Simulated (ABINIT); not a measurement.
## Beyond one shot: Be2C (Fm-3m)

How far does self-consistency move the gap of Be2C (Fm-3m)?

Calculated with ABINIT 10.8.3; PBE and many-body steps on it, plane waves.

The database entry behind the starting cell differs from later determinations by our own check (0.1 to 0.3 % short, probably kX units), so it need not match the best structure at ambient conditions.

## 1. The starting structure

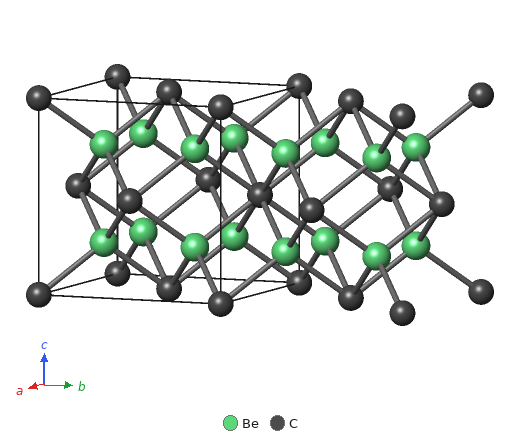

Start, viewed slightly off an axis; beryllium green, carbon dark grey. 1×2×1 cells are drawn. This picture shows the conventional cell, with its axes. Some periodic images of atoms are drawn too.

Coordinates:

```cif
data_structure
_symmetry_space_group_name_H-M 'P 1'
_symmetry_Int_Tables_number 1
_cell_length_a 3.0618
_cell_length_b 3.0618
_cell_length_c 3.0618
_cell_angle_alpha 60.000
_cell_angle_beta 60.000
_cell_angle_gamma 60.000
_cell_volume 20.30
loop_
_atom_site_label
_atom_site_type_symbol
_atom_site_fract_x
_atom_site_fract_y
_atom_site_fract_z
_atom_site_occupancy
Be1 Be 0.25000 0.25000 0.25000 1
Be2 Be 0.75000 0.75000 0.75000 1
C3 C 0.00000 0.00000 0.00000 1
```

The cell and positions come from the Crystallography Open Database and are kept as given unless a step says otherwise.

## 2. Empty states on the mesh, 4×4×4 mesh, 34 bands

This step: ABINIT 10.8.3; DFT, PBE, plane waves, norm-conserving pseudopotentials.

The sums over transitions need many empty states on a uniform mesh; this step solves for them.

run.abi reads:

```
acell 3*1.0 Angstrom
rprim 
  -0.000000000000 2.165000000000 2.165000000000
  2.165000000000 0.000000000000 2.165000000000
  2.165000000000 2.165000000000 -0.000000000000
ntypat 2
znucl 4 6
natom 3
typat 1 1 2
xred 
  0.250000000000 0.250000000000 0.250000000000
  0.750000000000 0.750000000000 0.750000000000
  0.000000000000 0.000000000000 0.000000000000
pp_dirpath "pseudos"
pseudos "Be.upf, C.upf"
ecut 38
ngkpt 4 4 4
nshiftk 1
shiftk 0 0 0
kptopt 1
chksymbreak 0
iscf -2
irdden 1
istwfk *1
nband 34
nbdbuf 4
tolwfr 1e-09
nstep 60
prtvol 0
indata_prefix "in"
outdata_prefix "out"
tmpdata_prefix "tmp"
```

Command:

```console
$ OMP_NUM_THREADS=1 mpirun -n 4 abinit run.abi > log
```

Numbers of over 12 decimals in the logs are rounded to 6 here.

Output:

```text
.Version 10.8.3 of ABINIT. v10.8.2 released Aug 2026.

 Symmetries : space group Fm -3 m (#225); Bravais cF (face-center cubic)
[... echo of the input left out ...]
== DATASET  1 ==================================================================
-   mpi_nproc: 4, omp_nthreads: 1 (-1 if OMP is not activated)

--- !DatasetInfo
iteration_state: {dtset: 1, }
dimensions: {natom: 3, nkpt: 8, mband: 34, nsppol: 1, nspinor: 1, nspden: 1, mpw: 1540, }
cutoff_energies: {ecut:  38.0, pawecutdg:  -1.0, }
[...]
1.22410    1.36942    1.36942    1.36942    1.94536    1.94536    1.94536    2.05658
   2.05658    2.10709    2.10709    2.10709    2.28872    2.28872    2.28872    2.31159
   2.31159    2.31159
 prteigrs : prtvol=0 or 1, do not print more k-points.

== END DATASET(S) ==============================================================
================================================================================

 -outvars: echo values of variables after computation  --------
            nband          34
             nkpt           8
          spgroup         225
 [... the other variables as echoed above ...]

 Calculation completed.
```

It took 4.8 s on 4 MPI ranks of Arm Neoverse N1, shared host; peak memory 0.25 GiB.

Numbers from this step:

| Quantity | Value |
| --- | --- |
| gap | 1.174 eV |
| k of the valence top | 0, 0, 0 |
| k of the conduction bottom | 0.5, 0.5, 0 |
| least direct gap | 4.172 eV |
| k points computed | 8 |
| lowest point of the top converged band, above the valence top | 48.41 eV |

On this mesh the gap is 1.174 eV.

The density comes from a self-consistent run that is not shown.

## 3. Screening, 4×4×4 mesh, 30 bands, screening to 130.6 eV

The RPA dielectric matrix is built and inverted for each q.

This step: RPA screening on PBE, plane waves, norm-conserving pseudopotentials.

Edit run.abi of step 2 so:

```diff
@@ -21,10 +21,11 @@
 chksymbreak 0
-iscf -2
-irdden 1
 istwfk *1
-nband 34
-nbdbuf 4
-tolwfr 1e-09
-nstep 60
-prtvol 0
+occopt 1
+irdwfk 1
+optdriver 3
+nband 30
+ecuteps 4.8
+inclvkb 2
+awtr 1
+symchi 1
 indata_prefix "in"
```

Output:

```text
.Version 10.8.3 of ABINIT. v10.8.2 released Aug 2026.

 Symmetries : space group Fm -3 m (#225); Bravais cF (face-center cubic)
[... echo of the input left out ...]
== DATASET  1 ==================================================================
-   mpi_nproc: 4, omp_nthreads: 1 (-1 if OMP is not activated)

--- !DatasetInfo
iteration_state: {dtset: 1, }
dimensions: {natom: 3, nkpt: 8, mband: 30, nsppol: 1, nspinor: 1, nspden: 1, mpw: 1540, }
cutoff_energies: {ecut:  38.0, pawecutdg:  -1.0, }
electrons: {nelect:   1.20000000E+01, charge:   0.00000000E+00, occopt:   1.00000000E+00, tsmear:   1.00000000E-02, }

 SCREENING: Calculation of the susceptibility and dielectric matrices

 Based on a program developped by R.W. Godby, V. Olevano, G. Onida, and L. Reining.
 Incorporated in ABINIT by V. Olevano, G.-M. Rignanese, and M. Torrent.
.Using double precision arithmetic ; gwpc =  8

[... cell and pseudopotentials left out ...]
--------------------------------------------------------------------------------

 ==== K-mesh for the wavefunctions ====
 Number of points in the irreducible wedge :     8
[... list of points left out ...]
 Together with 48 symmetry operations and time-reversal symmetry
 yields    64 points in the full Brillouin Zone.

 ==== Q-mesh for the screening function ====
 Number of points in the irreducible wedge :     8
[... list of points left out ...]
 Together with 48 symmetry operations and time-reversal symmetry
 yields    64 points in the full Brillouin Zone.

 setmesh: FFT mesh size selected  =    24x   24x   24
          total number of points  =        13824

 vcoul_init : cutoff-mode = AUXILIARY_FUNCTION
 q-points for optical limit:   1
     1)      0.000010    0.000020    0.000030

- screening: taking advantage of time-reversal symmetry
- Maximum band index for partially occupied states nbvw = 6
- Remaining bands to be divided among processors   nbcw = 24
- Number of bands treated by each node ~6

 Number of electrons calculated from density =   12.0000; Expected =   12.0000
 average of density, n =  0.087616
 r_s =    1.3967
 omega_plasma =   28.5526 [eV]

 calculating chi0 at frequencies [eV] :
  1    0.000000E+00    0.000000E+00
  2    0.000000E+00    2.855263E+01

--------------------------------------------------------------------------------
  q-point number  1        q = ( 0.000000, 0.000000, 0.000000) [r.l.u.]
--------------------------------------------------------------------------------
[... chi0 elements left out ...]
 For q-point:  0.000010 0.000020 0.000030
  dielectric constant =   8.2574
  dielectric constant without local fields =   9.0145

  Average fulfillment of the sum rule on Im[epsilon] for q-point    1 :     51.53  [%]
[... wings left out ...]
  q-point number  2        q = ( 0.250000, 0.000000, 0.000000) [r.l.u.]
--------------------------------------------------------------------------------
[... chi0 elements left out ...]
  Average fulfillment of the sum rule on Im[epsilon] for q-point    2 :     71.10  [%]

 [... 6 further q-points ...]
```

Elapsed: 5.1 s, on 4 MPI ranks; peak memory 0.37 GiB; 20 s of CPU time.

Numbers from this step:

```
ε∞ with local fields, on this mesh, along the program's q direction : 8.257
the same without local fields                                       : 9.014
plasma frequency                                                    : 28.55 eV
plane waves in the screening matrix                                 : 65
```

Local fields lower ε∞ by 8 %. On a Γ-centred mesh this coarse the value itself is usually too large, while a short band sum pulls it down.

## 4. G0W0

The self-energy is evaluated for the states that the input lists, and the levels follow from it, in one-shot runs by the linearised quasiparticle equation.

This step: G0W0 on PBE, plane waves, norm-conserving pseudopotentials.

Edit run.abi of step 3 so:

```diff
@@ -24,8 +24,17 @@
 irdwfk 1
-optdriver 3
+optdriver 4
 nband 30
+gwcalctyp 0
+ecutsigx 38
+symsigma 1
+nkptgw 2
+kptgw 
+  0.0000000000 0.0000000000 0.0000000000
+  0.5000000000 0.5000000000 0.0000000000
+bdgw 
+  4 9
+  5 8
 ecuteps 4.8
-inclvkb 2
-awtr 1
-symchi 1
+irdscr 1
+ppmodel 1
 indata_prefix "in"
```

Output:

```text
.Version 10.8.3 of ABINIT. v10.8.2 released Aug 2026.

 Symmetries : space group Fm -3 m (#225); Bravais cF (face-center cubic)
[... echo of the input left out ...]
== DATASET  1 ==================================================================
-   mpi_nproc: 4, omp_nthreads: 1 (-1 if OMP is not activated)

--- !DatasetInfo
iteration_state: {dtset: 1, }
dimensions: {natom: 3, nkpt: 8, mband: 30, nsppol: 1, nspinor: 1, nspden: 1, mpw: 1540, }
cutoff_energies: {ecut:  38.0, pawecutdg:  -1.0, }
electrons: {nelect:   1.20000000E+01, charge:   0.00000000E+00, occopt:   1.00000000E+00, tsmear:   1.00000000E-02, }

 SIGMA: Calculation of the GW corrections

 Based on a program developped by R.W. Godby, V. Olevano, G. Onida, and L. Reining.
 Incorporated in ABINIT by V. Olevano, G.-M. Rignanese, and M. Torrent.
.Using double precision arithmetic ; gwpc =  8

[... cell and pseudopotentials left out ...]
--------------------------------------------------------------------------------

 ==== K-mesh for the wavefunctions ====
 Number of points in the irreducible wedge :     8
[... list of points left out ...]
 Together with 48 symmetry operations and time-reversal symmetry
 yields    64 points in the full Brillouin Zone.

 ==== Q-mesh for screening function ====
 Number of points in the irreducible wedge :     8
[... list of points left out ...]
 Together with 48 symmetry operations and time-reversal symmetry
 yields    64 points in the full Brillouin Zone.

 vcoul_init : cutoff-mode = AUXILIARY_FUNCTION
 q-points for optical limit:   1
     1)      0.000010    0.000020    0.000030
 setmesh: FFT mesh size selected  =    36x   36x   36
          total number of points  =        46656

 Number of electrons calculated from density =   12.0000; Expected =   12.0000
 average of density, n =  0.087616
 r_s =    1.3967
 omega_plasma =   28.5526 [eV]

 === KS Band Gaps ===
  >>>> For spin  1
   Minimum direct gap =   4.1717 [eV], located at k-point      :   0.0000  0.0000  0.0000
   Fundamental gap    =   1.1744 [eV], Top of valence bands at :   0.0000  0.0000  0.0000
                                       Bottom of conduction at :   0.5000  0.5000  0.0000
 SIGMA fundamental parameters:
 PLASMON POLE MODEL  1
 number of plane-waves for SigmaX                 1471
 number of plane-waves for SigmaC and W             65
 number of plane-waves for wavefunctions          1471
 number of bands                                    30
 number of independent spin polarizations            1
 number of spinorial components                      1
 number of k-points in IBZ                           8
 number of q-points in IBZ                           8
 number of symmetry operations                      48
 number of k-points in BZ                           64
 number of q-points in BZ                           64
 number of frequencies for dSigma/dE                 9
 frequency step for dSigma/dE [eV]                0.25
 number of omega for Sigma on real axis              0
 max omega for Sigma on real axis  [eV]           0.00
 zcut for avoiding poles [eV]                     0.10

 EPSILON^-1 parameters (SCR file):
 dimension of the eps^-1 matrix on file             65
 dimension of the eps^-1 matrix used                65
 number of plane-waves for wavefunctions          1471
 number of bands                                    30
 number of q-points in IBZ                           8
 number of frequencies                               2
 number of real frequencies                          1
 number of imag frequencies                          1

 matrix elements of self-energy operator (all in [eV])

 Perturbative Calculation

--- !SelfEnergy_ee
iteration_state: {dtset: 1, }
kpoint     : [   0.000,    0.000,    0.000, ]
spin       : 1
KS_gap     :    4.172
QP_gap     :    5.106
Delta_QP_KS:    0.935
data: !SigmaeeData |
     Band     E0 <VxcDFT>   SigX SigC(E0)      Z dSigC/dE  Sig(E)    E-E0       E
        4   8.015 -15.028 -17.183   2.243   0.806  -0.240 -14.958   0.071   8.085
        5   8.015 -15.028 -17.183   2.243   0.806  -0.240 -14.958   0.071   8.085
        6   8.015 -15.028 -17.183   2.243   0.806  -0.240 -14.958   0.071   8.085
        7  12.187 -11.931  -6.659  -4.057   0.827  -0.209 -10.926   1.005  13.192
        8  12.187 -11.931  -6.659  -4.057   0.827  -0.209 -10.926   1.005  13.192
        9  12.187 -11.931  -6.659  -4.057   0.827  -0.209 -10.926   1.005  13.192

--- !SelfEnergy_ee
iteration_state: {dtset: 1, }
kpoint     : [   0.500,    0.500,    0.000, ]
spin       : 1
KS_gap     :    5.895
QP_gap     :    6.826
Delta_QP_KS:    0.931
data: !SigmaeeData |
     Band     E0 <VxcDFT>   SigX SigC(E0)      Z dSigC/dE  Sig(E)    E-E0       E
        5   3.294 -13.356 -17.222   3.372   0.791  -0.264 -13.747  -0.391   2.903
        6   3.294 -13.356 -17.222   3.372   0.791  -0.264 -13.747  -0.391   2.903
        7   9.189 -11.110  -6.719  -3.739   0.828  -0.208 -10.570   0.540   9.729
        8  13.803 -12.523  -6.887  -4.485   0.821  -0.218 -11.578   0.946  14.748

== END DATASET(S) ==============================================================
================================================================================

 -outvars: echo values of variables after computation  --------
           etotal      0.0000000000E+00
            nband          30
             nkpt           8
          spgroup         225
 [... the other variables as echoed above ...]

 Calculation completed.
```

The job ended after 3.3 s (4 MPI ranks; peak memory 0.37 GiB; 13 s of CPU time).

This step gave:

- G0W0 gap on the points computed: 1.644 eV
- starting gap on the mesh: 1.174 eV
- k of the valence top: 0, 0, 0
- k of the conduction bottom: 0.5, 0.5, 0
- Z at the valence top: 0.806
- Z at the conduction bottom: 0.828
- least direct G0W0 gap on the computed points: 5.107 eV

The gap on the mesh goes from 1.17 eV to 1.64 eV, a correction of +0.47 eV.

## 5. evGW0, cycle 1

This step: evGW0 on PBE, plane waves, norm-conserving pseudopotentials.

Edit run.abi of step 4 so:

```diff
@@ -26,12 +26,24 @@
 nband 30
-gwcalctyp 0
+gwcalctyp 10
 ecutsigx 38
 symsigma 1
-nkptgw 2
+nkptgw 8
 kptgw 
   0.0000000000 0.0000000000 0.0000000000
+  0.2500000000 0.0000000000 0.0000000000
+  0.5000000000 0.0000000000 0.0000000000
+  0.2500000000 0.2500000000 0.0000000000
+  0.5000000000 0.2500000000 0.0000000000
+  -0.2500000000 0.2500000000 0.0000000000
   0.5000000000 0.5000000000 0.0000000000
+  -0.2500000000 0.5000000000 0.2500000000
 bdgw 
-  4 9
-  5 8
+  1 10
+  1 10
+  1 10
+  1 10
+  1 10
+  1 10
+  1 10
+  1 10
 ecuteps 4.8
```

Output:

```text
.Version 10.8.3 of ABINIT. v10.8.2 released Aug 2026.

 Symmetries : space group Fm -3 m (#225); Bravais cF (face-center cubic)
[... echo of the input left out ...]
== DATASET  1 ==================================================================
-   mpi_nproc: 4, omp_nthreads: 1 (-1 if OMP is not activated)

--- !DatasetInfo
iteration_state: {dtset: 1, }
dimensions: {natom: 3, nkpt: 8, mband: 30, nsppol: 1, nspinor: 1, nspden: 1, mpw: 1540, }
cutoff_energies: {ecut:  38.0, pawecutdg:  -1.0, }
electrons: {nelect:   1.20000000E+01, charge:   0.00000000E+00, occopt:   1.00000000E+00, tsmear:   1.00000000E-02, }

 SIGMA: Calculation of the GW corrections

 Based on a program developped by R.W. Godby, V. Olevano, G. Onida, and L. Reining.
 Incorporated in ABINIT by V. Olevano, G.-M. Rignanese, and M. Torrent.
.Using double precision arithmetic ; gwpc =  8

[... cell and pseudopotentials left out ...]
--------------------------------------------------------------------------------

 ==== K-mesh for the wavefunctions ====
 Number of points in the irreducible wedge :     8
[... list of points left out ...]
 Together with 48 symmetry operations and time-reversal symmetry
 yields    64 points in the full Brillouin Zone.

 ==== Q-mesh for screening function ====
 Number of points in the irreducible wedge :     8
[... list of points left out ...]
 Together with 48 symmetry operations and time-reversal symmetry
 yields    64 points in the full Brillouin Zone.

 vcoul_init : cutoff-mode = AUXILIARY_FUNCTION
 q-points for optical limit:   1
     1)      0.000010    0.000020    0.000030
 setmesh: FFT mesh size selected  =    36x   36x   36
          total number of points  =        46656

 Number of electrons calculated from density =   12.0000; Expected =   12.0000
[...]
QP_gap     :    6.826
Delta_QP_KS:    0.931
data: !SigmaeeData |
     Band     E_DFT   <VxcDFT>   E(N-1)  <Hhartree>   SigX  SigC[E(N-1)]    Z     dSigC/dE  Sig[E(N)]  DeltaE  E(N)_pert E(N)_diago
[...]
--- !SelfEnergy_ee
iteration_state: {dtset: 1, }
kpoint     : [  -0.250,    0.500,    0.250, ]
spin       : 1
KS_gap     :   11.614
QP_gap     :   13.110
Delta_QP_KS:    1.496
data: !SigmaeeData |
     Band     E_DFT   <VxcDFT>   E(N-1)  <Hhartree>   SigX  SigC[E(N-1)]    Z     dSigC/dE  Sig[E(N)]  DeltaE  E(N)_pert E(N)_diago
[...]
9    17.600   -12.671    17.600    30.271    -6.059    -5.165     0.809    -0.237   -11.501     1.170    18.770    19.046
       10    17.600   -12.671    17.600    30.271    -6.059    -5.165     0.809    -0.237   -11.501     1.170    18.770    19.046

 New Fermi energy :        3.297133E-01 Ha ,    8.971957E+00 eV
 New Exchange energy :    -6.343686E+00 Ha ,   -1.726205E+02 eV

 === QP Band Gaps ===
  >>>> For spin  1
   Minimum direct gap =   5.2995 [eV], located at k-point      :   0.0000  0.0000  0.0000
   Fundamental gap    =   1.7390 [eV], Top of valence bands at :   0.0000  0.0000  0.0000
                                       Bottom of conduction at :   0.5000  0.5000  0.0000

 writing QP data on file : out_QPS

 Convergence of QP corrections
 >>>>> For spin  1 <<<<<
.  kptgw no:  1; Maximum DeltaE = (  -7.421  -0.000) for band index:  1
.  kptgw no:  2; Maximum DeltaE = (  -7.422   0.000) for band index:  1
.  kptgw no:  3; Maximum DeltaE = (  -7.407  -0.000) for band index:  1
[...]
.  kptgw no:  7; Maximum DeltaE = (  -7.414  -0.000) for band index:  1
.  kptgw no:  8; Maximum DeltaE = (  -7.407  -0.000) for band index:  2

== END DATASET(S) ==============================================================
================================================================================

 -outvars: echo values of variables after computation  --------
           etotal      0.0000000000E+00
            nband          30
             nkpt           8
          spgroup         225
 [... the other variables as echoed above ...]

 Calculation completed.
```

Run time: 13 s. Hardware: 4 MPI ranks; peak memory 0.62 GiB; 51 s of CPU time.

This step gave:

- quasiparticle gap on the mesh: 1.739 eV
- gap of the density functional on the mesh: 1.174 eV
- k of the valence top: 0, 0, 0
- k of the conduction bottom: 0.5, 0.5, 0
- Z at the valence top: 0.806
- Z at the conduction bottom: 0.828
- least direct quasiparticle gap on the computed points: 5.300 eV

Against G0W0 in ABINIT (4×4×4 mesh, 30 bands, screening to 130.6 eV, Godby-Needs plasmon pole), the gap moves by +0.095 eV. This first cycle still uses the starting levels; it takes the full correction, at all points of the mesh, and its linearised value is 1.644 eV.

## 6. evGW0, cycle 2

The corrected levels of the last cycle go back in.

Edit run.abi of step 5 so:

```diff
@@ -51,2 +51,3 @@
 ppmodel 1
+irdqps 1
 indata_prefix "in"
```

Output:

```text
.Version 10.8.3 of ABINIT. v10.8.2 released Aug 2026.

 Symmetries : space group Fm -3 m (#225); Bravais cF (face-center cubic)
[... echo of the input left out ...]
== DATASET  1 ==================================================================
-   mpi_nproc: 4, omp_nthreads: 1 (-1 if OMP is not activated)

--- !DatasetInfo
iteration_state: {dtset: 1, }
dimensions: {natom: 3, nkpt: 8, mband: 30, nsppol: 1, nspinor: 1, nspden: 1, mpw: 1540, }
cutoff_energies: {ecut:  38.0, pawecutdg:  -1.0, }
[...]
.  kptgw no:  3; Maximum DeltaE = (  -0.107  -0.000) for band index: 10
[...]
.  kptgw no:  7; Maximum DeltaE = (  -0.223  -0.001) for band index:  9
.  kptgw no:  8; Maximum DeltaE = (  -0.115  -0.000) for band index:  9

== END DATASET(S) ==============================================================
================================================================================

 -outvars: echo values of variables after computation  --------
           etotal      0.0000000000E+00
            nband          30
             nkpt           8
          spgroup         225
 [... the other variables as echoed above ...]

 Calculation completed.
```

Elapsed: 13 s, on 4 MPI ranks; peak memory 0.62 GiB.

This step gave:

| Item | Value |
| --- | --- |
| quasiparticle gap on the mesh | 1.725 eV |
| gap of the density functional on the mesh | 1.174 eV |
| k of the valence top | 0, 0, 0 |
| k of the conduction bottom | 0.5, 0.5, 0 |
| least direct quasiparticle gap on the computed points | 5.221 eV |

Against the cycle before, the gap moves by −0.014 eV.

(Continued in part 2 of 3.)

[Paths, hosts, dates, memory and timing lines, banners, echoed tables and standing remarks are left out of the program output.]

[Logs are printed without paths, hosts, clocks, repeated set-up lines and the standing remarks that a program may print on its own settings, such as how far it seeks lower states.]

[Runs of the session that timed out or met a known fault of the program may be left out.]

[Hosts, paths, dates, database ids (printed as entryN), source tags and the programs' standing remarks are cut or masked in the printed files.]

[G0W0 gaps are taken among the corrected bands and points alone; a level outside them can change the order at an edge.]

[Where the unnamed code stands beside ABINIT at settings called matched, ABINIT's density can come from a denser mesh and the files from another edition; pairs whose starting gaps differed by over 0.03 eV were left out, so agreement reads better than it is.]
